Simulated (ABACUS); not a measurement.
## Mo: band-structure run (part 1 of 2)

- system: Mo (Im-3m, 1 atom in the cell)
- method: Kohn-Sham DFT of a periodic cell, PBEsol, GBRV ultrasoft 1.5 PBEsol, no spin polarisation (ABACUS 3.10.1)

The structure derives from a Materials Project entry.

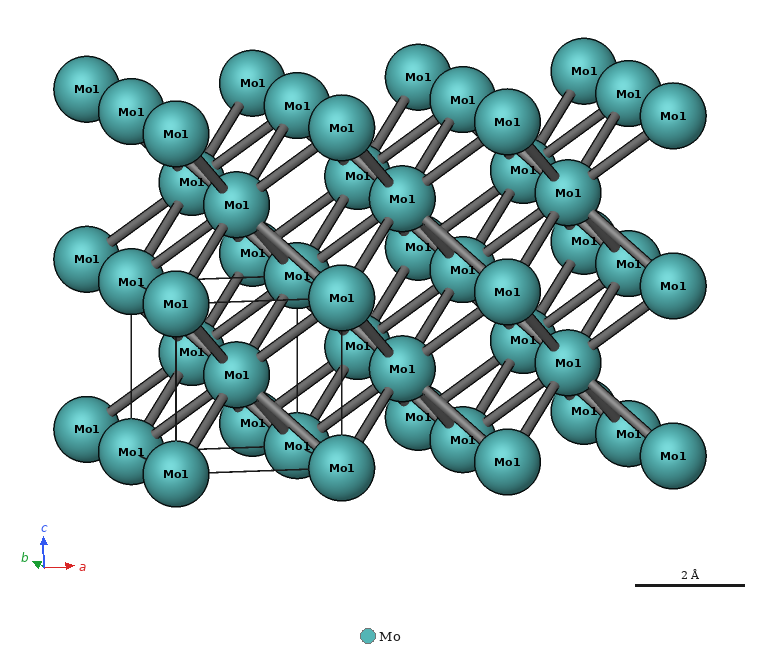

The input geometry (ball-and-stick view of the cell 2 times as large as that of the calculation, set on its symmetry axes, repeated 3 × 2 × 2, seen slightly off an axis; atoms are numbered from 1 in the order of the input).

Input:
```python
"""ABACUS run from a structure file: ASE reads it, the script writes STRU, KPT and INPUT."""
import re
import subprocess
from ase.io import read
from ase.units import Bohr

atoms = read("Mo.cif")
atoms = atoms[(-atoms.numbers).argsort(kind="stable")]  # ABACUS lists atoms element by element
pseudo = {'Mo': 'mo_pbesol_v1.uspp.F.UPF'}
orbital = {}
magmoms = None
kmesh = [10, 10, 10]
params = {
    'suffix': 'Mo',
    'calculation': 'scf',
    'basis_type': 'pw',
    'pseudo_dir': './',
    'symmetry': 1,
    'dft_functional': 'pbesol',
    'ecutwfc': 40,
    'pseudo_rcut': 10,
    'nspin': 1,
    'nbands': 17,
    'ks_solver': 'dav',
    'smearing_method': 'fd',
    'smearing_sigma': 0.00367493,
    'scf_thr': 1e-08,
    'scf_nmax': 100,
    'mixing_type': 'broyden',
    'mixing_beta': 0.7,
    'cal_force': 1,
    'cal_stress': 1,
    'ecutrho': 320,
    'out_chg': 1,
    'kpar': 4,
}

symbols = atoms.get_chemical_symbols()
elements = list(dict.fromkeys(symbols))
lines = ["ATOMIC_SPECIES"] + [f"{e} {atoms.get_masses()[symbols.index(e)]:.4f} {pseudo[e]}" for e in elements]
if orbital:
    lines += ["", "NUMERICAL_ORBITAL"] + [orbital[e] for e in elements]
lines += ["", "LATTICE_CONSTANT", f"{1 / Bohr:.10f}", "", "LATTICE_VECTORS"]
lines += [" ".join(f"{x:.10f}" for x in v) for v in atoms.cell]
lines += ["", "ATOMIC_POSITIONS", "Direct"]
for e in elements:
    lines += ["", e, "0.0", str(symbols.count(e))]
    for i, p in enumerate(atoms.get_scaled_positions(wrap=False)):
        if symbols[i] == e:
            mag = "" if magmoms is None else " mag " + " ".join(str(x) for x in (magmoms[i] if isinstance(magmoms[i], list) else [magmoms[i]]))
            lines.append(" ".join(f"{x:.10f}" for x in p) + " 1 1 1" + mag)
open("STRU", "w").write("\n".join(lines) + "\n")
open("KPT", "w").write("K_POINTS\n0\nGamma\n%d %d %d 0 0 0\n" % tuple(kmesh))
open("INPUT", "w").write("INPUT_PARAMETERS\n" + "".join(f"{k:<20s}{v}\n" for k, v in params.items()))

done = subprocess.run(['mpirun', '-np', '4', 'abacus'])
if done.returncode:
    raise SystemExit(done.returncode)
log = open("OUT.Mo/running_scf.log").read()
print("final energy (eV):", re.findall(r"FINAL_ETOT_IS (\S+)", log))
```

File Mo.cif:
```
data_Mo
_cell_length_a 2.74323761
_cell_length_b 2.74323761
_cell_length_c 2.74323761
_cell_angle_alpha 109.47122063
_cell_angle_beta 109.47122063
_cell_angle_gamma 109.47122063
_space_group_name_H-M_alt 'P1'
_space_group_name_Hall 'P 1'
_space_group_IT_number 1
loop_
_space_group_symop_operation_xyz
'x,y,z'
loop_
_atom_site_label
_atom_site_type_symbol
_atom_site_symmetry_multiplicity
_atom_site_Wyckoff_symbol
_atom_site_fract_x
_atom_site_fract_y
_atom_site_fract_z
_atom_site_occupancy
Mo1 Mo 1 a 0.0000000000 0.0000000000 0.0000000000 1
```

File INPUT:
```
INPUT_PARAMETERS
suffix              Mo
calculation         scf
basis_type          pw
pseudo_dir          ./
symmetry            1
dft_functional      pbesol
ecutwfc             40
pseudo_rcut         10
nspin               1
nbands              17
ks_solver           dav
smearing_method     fd
smearing_sigma      0.00367493
scf_thr             1e-08
scf_nmax            100
mixing_type         broyden
mixing_beta         0.7
cal_force           1
cal_stress          1
ecutrho             320
out_chg             1
kpar                4
```

File STRU:
```
ATOMIC_SPECIES
Mo 95.9500 mo_pbesol_v1.uspp.F.UPF

LATTICE_CONSTANT
1.8897261258

LATTICE_VECTORS
2.7432376100 0.0000000000 0.0000000000
-0.9144125365 2.5863492220 0.0000000000
-0.9144125365 -1.2931746106 2.2398441295

ATOMIC_POSITIONS
Direct

Mo
0.0
1
0.0000000000 0.0000000000 0.0000000000 1 1 1
```

File KPT:
```
K_POINTS
0
Gamma
10 10 10 0 0 0
```

Command:
```bash
OMP_NUM_THREADS=1 python run_abacus.py > log
```

Output:
```
ABACUS v3.10.1

               Atomic-orbital Based Ab-initio Computation at UStc

 ------------------------------------------------------------------------------------

 READING GENERAL INFORMATION
                           global_out_dir = OUT.Mo/
                           global_in_card = INPUT
                               pseudo_dir = ./
                              orbital_dir =
                                    DSIZE = 4
                                    GSIZE = 1

 READING UNITCELL INFORMATION
                                    ntype = 1
                  lattice constant (Bohr) = 1.88973
              lattice constant (Angstrom) = 1

 READING ATOM TYPE 1
                               atom label = Mo
                      L=0, number of zeta = 1
                      L=1, number of zeta = 1
                      L=2, number of zeta = 1
             number of atom for this type = 1

                        TOTAL ATOM NUMBER = 1
DIRECT COORDINATES
    atom                   x                   y                   z     mag                  vx                  vy                  vz
taud_Mo1            0.0000000000        0.0000000000        0.0000000000  0.0000        0.0000000000        0.0000000000        0.0000000000

                          Volume (Bohr^3) = 107.242
                             Volume (A^3) = 15.8916

 Lattice vectors: (Cartesian coordinate: in unit of a_0)
             +2.74324                  +0                  +0
            -0.914413            +2.58635                  +0
            -0.914413            -1.29317            +2.23984
 Reciprocal vectors: (Cartesian coordinate: in unit of 2 pi/a_0)
            +0.364533           +0.128882            +0.22323
                   -0           +0.386645            +0.22323
                   +0                  -0            +0.44646
 The esolver type has been set to : ksdft_pw

                PAO radial cut off (Bohr) = 10

 Read in pseudopotential file is mo_pbesol_v1.uspp.F.UPF
                     pseudopotential type = US
          exchange-correlation functional = PBEsol
                 nonlocal core correction = 1
                        valence electrons = 14
                                     lmax = 2
                           number of zeta = 5
                     number of projectors = 6
                           L of projector = 0
                           L of projector = 0
                           L of projector = 1
                           L of projector = 1
                           L of projector = 2
                           L of projector = 2
 XC functional updated to : pbesol
          exchange-correlation functional = PBESOL
     initial pseudo atomic orbital number = 13

 SETUP THE ELECTRONS NUMBER
            electron number of element Mo = 14
      total electron number of element Mo = 14
            AUTOSET number of electrons:  = 14
                           occupied bands = 7
                                   NBANDS = 17
                                   NLOCAL = 9

%%%%%%%%%%%%%%%%%%%%%%%%%%%%%%%%%%%%%%%%%%%%%%%%%%%%%%%%%%%%%%%%%%%%%%%%%%%%%%%%%%%%%%%%%%%%%%%%%%%%%%%%%%
 Warning: the number of valence electrons in pseudopotential > 6 for Mo: [Kr] 4d5 5s1
 Pseudopotentials with additional electrons can yield (more) accurate outcomes, but may be less efficient.
 If you're confident that your chosen pseudopotential is appropriate, you can safely ignore this warning.
%%%%%%%%%%%%%%%%%%%%%%%%%%%%%%%%%%%%%%%%%%%%%%%%%%%%%%%%%%%%%%%%%%%%%%%%%%%%%%%%%%%%%%%%%%%%%%%%%%%%%%%%%%

 SETUP THE PLANE WAVE BASIS
 energy cutoff for charge/potential (unit:Ry) = 160
            fft grid for charge/potential = [ 24, 24, 24 ]
                        fft grid division = [ 1, 1, 1 ]
        big fft grid for charge/potential = [ 30, 30, 30 ]
                                     nbxx = 27000
                                     nrxx = 13824

 SETUP PLANE WAVES FOR CHARGE/POTENTIAL
                    number of plane waves = 3589
                         number of sticks = 321

 PARALLEL PW FOR CHARGE/POTENTIAL
     PROC   COLUMNS(POT)             PW
        1            321           3589
 --------------- sum -------------------
        1            321           3589
                            number of |g| = 68
                                  max |g| = 14.3515
                                  min |g| = 0

 energy cutoff for dense charge/potential (unit:Ry) = 320
      fft grid for dense charge/potential = [ 30, 30, 30 ]
                                     nrxx = 27000

 SETUP PLANE WAVES FOR dense CHARGE/POTENTIAL
                    number of plane waves = 10425
                         number of sticks = 645

 PARALLEL PW FOR dense CHARGE/POTENTIAL
     PROC   COLUMNS(POT)             PW
        1            645          10425
 --------------- sum -------------------
        1            645          10425
                            number of |g| = 153
                                  max |g| = 28.9023
                                  min |g| = 0

----------- Double Check Mixing Parameters Begin ------------
mixing_type: broyden
mixing_beta: 0.7
mixing_gg0: 1
mixing_gg0_min: 0.1
mixing_ndim: 8
----------- Double Check Mixing Parameters End ------------

 LATTICE VECTORS: (CARTESIAN COORDINATE: IN UNIT OF A0)
             +2.74324                  +0                  +0
            -0.914413            +2.58635                  +0
            -0.914413            -1.29317            +2.23984
                       right hand lattice = 1
                                   NORM_A = 2.74324
                                   NORM_B = 2.74324
                                   NORM_C = 2.74324
                           ALPHA (DEGREE) = 109.471
                           BETA  (DEGREE) = 109.471
                           GAMMA (DEGREE) = 109.471

 The lattice vectors have been changed (STRU_SIMPLE.cif)

(for optimal symmetric configuration:)
                             BRAVAIS TYPE = 2
                     BRAVAIS LATTICE NAME = 02. Cubic I (body-centered)
                                    ibrav = 2
                                    IBRAV = 2
                                  BRAVAIS = BODY CENTERED CUBIC
                       LATTICE CONSTANT A = 3.16762
Original cell was already a primitive cell.
                        ROTATION MATRICES = 48
              PURE POINT GROUP OPERATIONS = 48
                   SPACE GROUP OPERATIONS = 48
                              POINT GROUP = O_h
               POINT GROUP IN SPACE GROUP = O_h

 SETUP K-POINTS
                                    nspin = 1
                   Input type of k points = Monkhorst-Pack(Gamma)
                                   nkstot = 1000
                       right hand lattice = 1
(for reciprocal lattice: )
                             BRAVAIS TYPE = 3
                     BRAVAIS LATTICE NAME = 03. Cubic F (face-centered)
                                    ibrav = 3
                       right hand lattice = 1
(for k-lattice: )
                             BRAVAIS TYPE = 3
                     BRAVAIS LATTICE NAME = 03. Cubic F (face-centered)
                                    ibrav = 3
                       right hand lattice = 1
                        ROTATION MATRICES = 48
                               nkstot_ibz = 47
K-POINTS REDUCTION ACCORDING TO SYMMETRY
     IBZ    DIRECT_X    DIRECT_Y    DIRECT_Z  WEIGHT  ibz2bz
       1  0.00000000  0.00000000  0.00000000  0.0010       0
       2 -0.10000000  0.10000000  0.00000000  0.0120       1
       3 -0.20000000  0.20000000  0.00000000  0.0120       2
       4 -0.30000000  0.30000000  0.00000000  0.0120       3
       5 -0.40000000  0.40000000  0.00000000  0.0120       4
       6  0.50000000  0.50000000  0.00000000  0.0060       5
       7  0.10000000  0.10000000 -0.20000000  0.0240      11
       8 -0.10000000 -0.20000000  0.30000000  0.0480      12
       9 -0.40000000  0.30000000  0.10000000  0.0480      13
      10  0.50000000  0.40000000  0.10000000  0.0480      14
      11 -0.20000000 -0.20000000  0.40000000  0.0240      22
      12  0.50000000  0.30000000  0.20000000  0.0480      23
      13  0.40000000  0.40000000  0.20000000  0.0240      24
      14  0.40000000  0.30000000  0.30000000  0.0240      33
      15 -0.10000000 -0.10000000  0.30000000  0.0080     111
      16 -0.10000000 -0.20000000  0.40000000  0.0240     112
      17  0.50000000  0.30000000  0.10000000  0.0240     113
      18  0.40000000  0.40000000  0.10000000  0.0120     114
      19 -0.10000000  0.10000000  0.10000000  0.0060     119
      20  0.50000000  0.20000000  0.20000000  0.0240     122
      21  0.40000000  0.30000000  0.20000000  0.0480     123
      22 -0.20000000  0.20000000  0.10000000  0.0240     128
      23  0.30000000  0.30000000  0.30000000  0.0080     133
      24 -0.30000000  0.30000000  0.10000000  0.0240     137
      25 -0.30000000  0.20000000  0.20000000  0.0240     138
      26 -0.40000000  0.40000000  0.10000000  0.0240     146
```
